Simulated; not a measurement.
# Band structure of GaSe, by element

A single layer of GaSe with a hexagonal cell, 4.8 Å from its lowest to its highest nuclei, with a = 3.742 Å in the plane. Computed with PBEsol and spin–orbit coupling (a plane-wave cutoff of 420 eV and 12 × 12 × 1 k-points). The size of the dots shows how much of each state lies on each element, as shares of the weight projected on atoms.

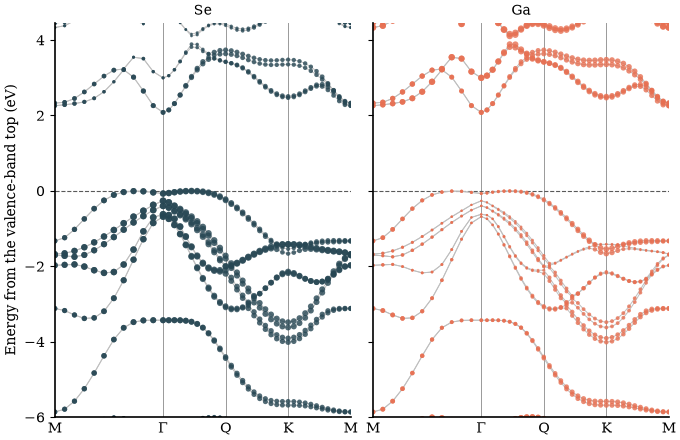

At the valence-band top, between Γ and Q (about 45 % of the way from Γ), 77 % of the weight lies on Se and 23 % on Ga. At the conduction-band bottom, at Γ, 53 % of the weight lies on Ga and 47 % on Se. Along this path the valence-band top lies between Γ and Q (about 45 % of the way from Γ) and the conduction-band bottom at Γ. That makes an indirect gap of 2.08 eV. Vertical transitions start at 2.15 eV, at Γ. Another maximum, between Γ and M (about 27 % of the way from Γ), lies only 8 meV lower. Gaps from PBEsol tend to fall short of measured ones, often by a third or more.

Cost of the run (SCF and bands, PBEsol, spin-orbit, GaSe, 4 atoms, k-mesh 12×12×1, cutoff 420 eV): 2.2 min of wall time on 4 threads of Intel Xeon at 2.50GHz (Skylake/Cascade Lake), shared host.
